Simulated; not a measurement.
# BaTiO3 (Pm-3m): G0W0 under other settings

A base run on BaTiO3 (Pm-3m), then changed inputs.

Method: G0W0 on PBE, plane waves, PAW; PAW set soft_1.

## Step 1: Starting point

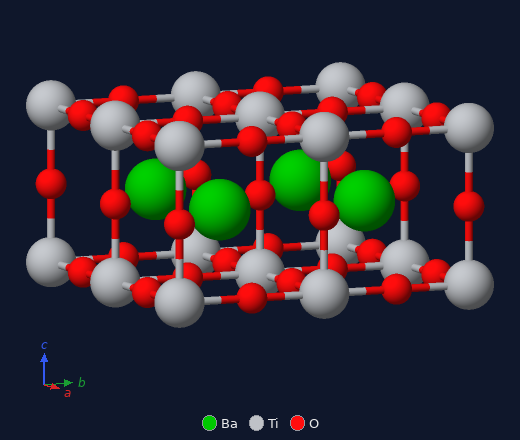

The cell as given, slightly off an axis (barium green, titanium light grey, oxygen red). 2×2×1 cells are drawn. Some periodic images of atoms are drawn too.

The cell and positions come from the Crystallography Open Database and are kept as given unless a step says otherwise. Spin-orbit coupling is left out unless a step names it.

## Step 2: The base run: 4×4×4 mesh, 145 empty bands, screening to 100 eV, PAW set soft_1 files

Now the one-shot GW correction: screening in the RPA, then the self-energy of the levels asked for. This step takes PAW set soft_1 files.

Input file input.yaml:

```yaml
crystal:
  lattice:
    - [4.006, 0.0, 0.0]
    - [0.0, 4.006, 0.0]
    - [0.0, 0.0, 4.006]
  atoms:
    - { symbol: Ba, position: [0.5, 0.5, 0.5] }
    - { symbol: Ti, position: [0.0, 0.0, 0.0] }
    - { symbol: O, position: [0.5, 0.0, 0.0] }
    - { symbol: O, position: [0.0, 0.5, 0.0] }
    - { symbol: O, position: [0.0, 0.0, 0.5] }
kpoints:
  mp_grid: { grid: [4, 4, 4] }
hamiltonian:
  xc: pbe
  pseudopotentials: { kind: paw, paw: { folder: soft_1 } }
scf:
  occupations: { method: fixed }
gw:
  n_empty_bands: 145
  ecut_chi: 100
  qp_bands: [v2, c2]
  qp_kpoints: band_edges
  screening: { model: contour_deformation }
```

Launch:

```sh
$ dft run input.yaml --threads 2 --pin off --max-ram 73728MiB --backend cuda --events-out ev --progress --plain --runs-dir out --devices 1 --max-vram 13GiB
```

Numbers of over 12 decimals in the logs are rounded to 6 here.

What it wrote:

```text
GPUs: using 1 of 1 available (devices: 1).
Engine: dft, x86_64-unknown-linux-gnu
Pseudopotentials: kind: paw
Pseudopotential: Ba, paw, valence charge 10, recommended cutoff 420 eV (normal), soft_1/Ba.paw
Pseudopotential: Ti, paw, valence charge 12, recommended cutoff 420 eV (normal), soft_1/Ti.paw
Pseudopotential: O, paw, valence charge 6, recommended cutoff 420 eV (normal), soft_1/O.paw
Functional definition: PBE
  parameter kappa = 0.804
  parameter beta = 0.066725
  exchange = pbe_x(kappa = kappa, mu = beta*pi^2/3)
  correlation = pbe_c(beta = beta)
device memory: the entry about to start is reckoned to put 0.6 GiB on a device that reports 35.8 GiB free (of which the cap on the GPU budget leaves the run 13.0 GiB)
GPU FFT provider: cuFFT
GPU libraries: cuBLAS 13.8.2, cuFFT 12.4.0, cuSOLVER 12.3.4
Crystal: 5 atoms, lattice volume = 64.288 Å³
Basis set: ecut = 420 eV, 1237 PW (Γ)
Bands: 25, of which v1, the nominal top of the filled ones, is band 20 counted from 1 (19 counted from 0)
Symmetry: 48 space group operations
Space group: Pm-3m (ITA 221), of the structure as read, at distance tolerance 4.0e-5 Å
k-points: 10 of 64
Non-local potential: Ba, projectors of the file, l = 0: 3, l = 1: 2, l = 2: 2, l = 3: 2
Non-local potential: Ti, projectors of the file, l = 0: 3, l = 1: 2, l = 2: 3, l = 3: 1
Non-local potential: O, projectors of the file, l = 0: 2, l = 1: 2, l = 2: 1
PAW form: soft (Blöchl's): semilocal exchange-correlation on the pseudo side does not see the compensation charge
PAW one-centre angular grid: Ba, 194 points (default); XC on 64 Gauss nodes
PAW one-centre angular grid: Ti, 590 points (default); XC on 64 Gauss nodes
PAW one-centre angular grid: O, 110 points (default); XC on 64 Gauss nodes
Initial density: superposition of atomic densities (chi_scale 0.1, normalization cell, long waves kept (reshape's long-wave potential 0.00 eV rms))
Initial wavefunctions: pseudopotential atomic-orbital guess
GPU buffer pool allocated for 19683 grid points (all kernels)
GPU transforms: local potential and band sums: pruned to the plane-wave sphere, on 27×27×27
Functional: x = pbe(κ = 0.804, μ = 0.219515), c = pbe(β = 0.066725)
SCF iter   1: F=—  HF=-10160.049957 eV  |F-HF|=—  |Δ(HF+E_count)|=         —  Δρ=5.09e-2  dr2=2.06e0  ethr=3.10e-3  ⟨swp⟩=4.5  Hψ=957  notcnv=0  defer=17
preconditioner: auto → Resta (q_TF=auto, 2.521 Å⁻¹)  ε∞=5.8  [insulator: Δε(μ)=2.348 eV  Ē_g=11.561 eV  n_scr=18 (ndim 8)  ℏωp=25.4 eV  f_vac=0.000  ε∞_Penn≈5.8]
SCF iter   2: F=—  HF=-10159.753018 eV  |F-HF|=—  |Δ(HF+E_count)|=   2.97e-1  Δρ=2.44e-2  dr2=4.40e-1  ethr=3.10e-3  ⟨swp⟩=3.1  Hψ=526  notcnv=0  defer=11
[...]
E_xc         = -532.782574
  E_vxc        = -552.554998  (∫ρ·V_xc dr)
  E_paw        = -6722.302124  (= ΣΔE_a)
  E_vpaw       = -340.441592  (= ΣTr[D̂ρ^β])
  E_aug_tail   = 0.002149  (compensation charges beyond the density's cutoff)
  E_ewald      = -2818.406203
  E_smearing   = -0.000000  (= −TS)
  E_closure    = -0.000000  (closes the sum)
  Σ components = -10159.715939   (vs F -10159.715939, Δ=0.00e0)
--- Band table (eV; the first three rows and the last of 10) ---
  k-point 0: bands = [... 16 lower, 9.1355, 10.1341, 10.1341, 10.1341, 12.0283, 12.0283, 12.0283, 14.1698, ... 1 higher]
  k-point 1: bands = [... 16 lower, 8.7298, 9.0479, 9.8070, 9.8070, 12.0900, 12.9724, 12.9724, 14.1722, ... 1 higher]
  k-point 2: bands = [... 16 lower, 8.4306, 8.4306, 9.5693, 9.5693, 12.1541, 13.7397, 13.7397, 14.1745, ... 1 higher]
  k-point 9: bands = [... 16 lower, 7.8966, 10.2372, 10.2372, 10.2372, 14.4133, 14.4133, 14.4133, 17.0654, ... 1 higher]
--- G₀W₀: contour deformation, 7 samples at zero and on the imaginary axis and 1 off it, 64 q-points, 145 empty bands' worth ---
  eigenvalues of the whole cell's RPA ε∞ on this k-mesh (on a slab, of 1 + 4πα/V) = 7.0639, 7.0639, 7.0639; static W/v taken at q = 0 is 0.141564
  bands read: the sum over 165 bands ends inside a degenerate multiplet in 1 slot, whose members it reads at an even weight; the widest, k=1: bands 165 to 166 (counted from 1) at 1/2 each
  gw.qp_kpoints: band_edges: 9 of 10 stored k-points solved, in 1 pass; an edge of the gap read off the rows below is read off those points alone
    valence top: of the k-points left out ik 6 came nearest to being solved in a further pass, in band 20 (counted from 1, as in the quasiparticle table): it holds the edge there only if its correction is more favourable than any solved in that band by at least 0.575 eV; those differ by 0.062 eV
    conduction bottom: of the k-points left out ik 6 came nearest to being solved in a further pass, in band 21 (counted from 1, as in the quasiparticle table): it holds the edge there only if its correction is more favourable than any solved in that band by at least 1.385 eV; those differ by 0.071 eV
    ik  band        ε_KS         Σx   Σc(E_QP)       V_xc       Z   E_QP_lin       E_QP  E_QP is
     0    19     10.1341   -26.0321     4.6372   -21.2782  0.7209    10.0172    10.0175  root
     0    20     10.1341   -26.0321     4.6372   -21.2782  0.7209    10.0172    10.0175  root
     0    21     12.0283   -12.6294    -6.4160   -20.2840  0.7280    13.3062    13.2670  root
     0    22     12.0283   -12.6294    -6.4160   -20.2840  0.7280    13.3062    13.2670  root
     1    19      9.8070   -25.6946     4.5876   -20.9726  0.7181     9.6722     9.6726  root
     1    20      9.8070   -25.6946     4.5876   -20.9726  0.7181     9.6722     9.6726  root
     1    21     12.0900   -12.7517    -6.5083   -20.5201  0.7254    13.3917    13.3500  root
     1    22     12.9724   -14.1585    -6.3606   -21.7815  0.7056    14.2840    14.2347  root
[...]
9    19     10.2372   -25.8486     4.9522   -20.7734  0.7098    10.1139    10.1142  root
     9    20     10.2372   -25.8486     4.9522   -20.7734  0.7098    10.1139    10.1142  root
     9    21     14.4133   -14.7030    -7.6966   -23.7019  0.6588    15.7997    15.7155  root
     9    22     14.4133   -14.7030    -7.6966   -23.7019  0.6588    15.7997    15.7155  root
[key lines of the parts left out:]
SCF converged after 8 iterations
Free energy (F): -10159.715939 eV
Fermi energy:    10.237247 eV
```

Elapsed: 11 s, on 1 × NVIDIA H100 80GB HBM3 (shared by 6 runs) with 2 threads of AMD EPYC 7R13 (Zen 3), shared host; peak memory 1.1 GiB; 11 s of CPU time.

In the SCF lines HF is the Harris–Foulkes energy and dr2 the Hartree energy of the density residual, in eV; the loop may stop once dr2 is under the threshold and the program's other checks hold. Hψ counts applications of the Hamiltonian.

Numbers from this step:

| Item | Value |
| --- | --- |
| bands summed | 165 |
| RPA ε∞ on this mesh (eigenvalues) | 7.064, 7.064, 7.064 |
| plane waves in the screening matrix | 147 |
| q-points in the mesh | 64 |
| G0W0 gap on the mesh | 3.153 eV |
| k of the valence top | -0.5, -0.5, -0.5 |
| k of the conduction bottom | 0, 0, 0 |
| starting gap on the mesh | 1.791 eV |
| Z at the valence top | 0.7098 |
| Z at the conduction bottom | 0.7280 |
| least direct G0W0 gap on the computed points | 3.250 eV |

The gap on the mesh goes from 1.79 eV to 3.15 eV, a correction of +1.36 eV. Between the two edge states, bare exchange in place of the xc potential would open the gap by 12.73 eV, and correlation takes back 11.37 eV.

## Step 3: Variant: larger pair-density box

input.yaml, as its differences from that of step 2:

```diff
@@ -24 +24,2 @@
   screening: { model: contour_deformation }
+  ecutfock_ratio: 2
```

What it wrote:

```text
GPUs: using 1 of 1 available (devices: 1).
[...]
GPU FFT provider: cuFFT
GPU libraries: cuBLAS 13.8.2, cuFFT 12.4.0, cuSOLVER 12.3.4
Crystal: 5 atoms, lattice volume = 64.288 Å³
Basis set: ecut = 420 eV, 1237 PW (Γ)
Bands: 25, of which v1, the nominal top of the filled ones, is band 20 counted from 1 (19 counted from 0)
[... 1 set-up line as in the run before ...]
[...]
k-points: 10 of 64
[...]
GPU buffer pool allocated for 19683 grid points (all kernels)
[...]
SCF iter   1: F=—  HF=-10160.049957 eV  |F-HF|=—  |Δ(HF+E_count)|=         —  Δρ=5.09e-2  dr2=2.06e0  ethr=3.10e-3  ⟨swp⟩=4.5  Hψ=957  notcnv=0  defer=17
[...]
SCF iter   8: F=-10159.715939 eV  HF=-10159.715939 eV  |F-HF|=4.77e-8  |Δ(HF+E_count)|=   1.09e-6  Δρ=9.41e-6  dr2=7.39e-8  ethr=2.50e-10  ⟨swp⟩=6.9  Hψ=1171  notcnv=0
SCF 1 converged in 8 iterations: F = -10159.715939 eV  dr2 = 7.39e-8
[...]
NSCF: frozen V_eff on 10 k-points, pencils in batches of 32, up to order 100
[...]
NSCF: frozen V_eff on 10 k-points
G₀W₀ screening: q 1/10
[... further progress lines ...]
SCF converged after 8 iterations
Free energy (F): -10159.715939 eV
[...]
Internal energy: -10159.715939 eV  (E = F + TS)
E sigma→0 (E₀):  -10159.715939 eV
Fermi energy:    10.237247 eV
[...]
--- Band table (eV; the first three rows and the last of 10) ---
  k-point 0: bands = [... 16 lower, 9.1355, 10.1341, 10.1341, 10.1341, 12.0283, 12.0283, 12.0283, 14.1698, ... 1 higher]
  k-point 1: bands = [... 16 lower, 8.7298, 9.0479, 9.8070, 9.8070, 12.0900, 12.9724, 12.9724, 14.1722, ... 1 higher]
  k-point 2: bands = [... 16 lower, 8.4306, 8.4306, 9.5693, 9.5693, 12.1541, 13.7397, 13.7397, 14.1745, ... 1 higher]
  k-point 9: bands = [... 16 lower, 7.8966, 10.2372, 10.2372, 10.2372, 14.4133, 14.4133, 14.4133, 17.0654, ... 1 higher]
[...]
0    19     10.1341   -26.0321     4.6372   -21.2782  0.7209    10.0172    10.0175  root
     0    20     10.1341   -26.0321     4.6372   -21.2782  0.7209    10.0172    10.0175  root
     0    21     12.0283   -12.6294    -6.4160   -20.2840  0.7280    13.3062    13.2670  root
     0    22     12.0283   -12.6294    -6.4160   -20.2840  0.7280    13.3062    13.2670  root
     1    19      9.8070   -25.6946     4.5876   -20.9726  0.7181     9.6722     9.6726  root
     1    20      9.8070   -25.6946     4.5876   -20.9726  0.7181     9.6722     9.6726  root
     1    21     12.0900   -12.7517    -6.5083   -20.5201  0.7254    13.3917    13.3500  root
     1    22     12.9724   -14.1585    -6.3606   -21.7815  0.7056    14.2840    14.2347  root
[...]
9    19     10.2372   -25.8486     4.9522   -20.7734  0.7098    10.1139    10.1142  root
     9    20     10.2372   -25.8486     4.9522   -20.7734  0.7098    10.1139    10.1142  root
     9    21     14.4133   -14.7030    -7.6966   -23.7019  0.6588    15.7997    15.7155  root
     9    22     14.4133   -14.7030    -7.6966   -23.7019  0.6588    15.7997    15.7155  root
```

Wall time 6.1 s (1 × NVIDIA H100 80GB HBM3 (shared by 6 runs) with 2 threads); peak memory 1.1 GiB; 5.9 s of CPU time.

The G0W0 gap on the mesh is 3.153 eV.

Against the base:

| setting | base | variant |
| --- | --- | --- |
| ecutfock ratio | - | 2 |

| quantity | variant | base |
| --- | --- | --- |
| starting gap on the mesh | 1.791 | 1.791 |
| G0W0 gap on the mesh | 3.153 | 3.153 |
| least direct G0W0 gap on the computed points | 3.250 | 3.250 |
| Z at the valence top | 0.710 | 0.710 |
| Z at the conduction bottom | 0.728 | 0.728 |

## Step 4: Outcome

```yaml
base: 3.15 eV, 11 s
larger_pair_density_box: 3.15 eV, 6.1 s
```

In words: Larger pair-density box: the gap moves by +0.00 eV. All runs here use a coarse mesh and modest cutoffs; they test settings and are not final values. The 4×4×4 mesh is coarse for this cell (its supercell is 16 Å along the shortest edge). The RPA ε∞ on it, from the PBE start, is 7.06; such meshes misread the long-range screening, most where the gap is narrow. This is the ideal cubic cell; many perovskites, halides above all, are cubic only on average, and local tilts or off-centring can widen the gap. The many-body steps are scalar-relativistic: spin-orbit coupling is not in them.

[Paths, hosts, dates, memory and timing lines, banners, echoed tables and standing remarks are left out of the program output.]

[Logs are printed without paths, hosts, clocks, repeated set-up lines and the standing remarks that a program may print on its own settings, such as how far it seeks lower states.]

[Runs of the session that timed out or met a known fault of the program may be left out.]

[Cells called generated may have been cut or substituted from an entry of the Crystallography Open Database or the Materials Project.]

[Hosts, paths, dates, database ids (printed as entryN), source tags and the programs' standing remarks are cut or masked in the printed files.]
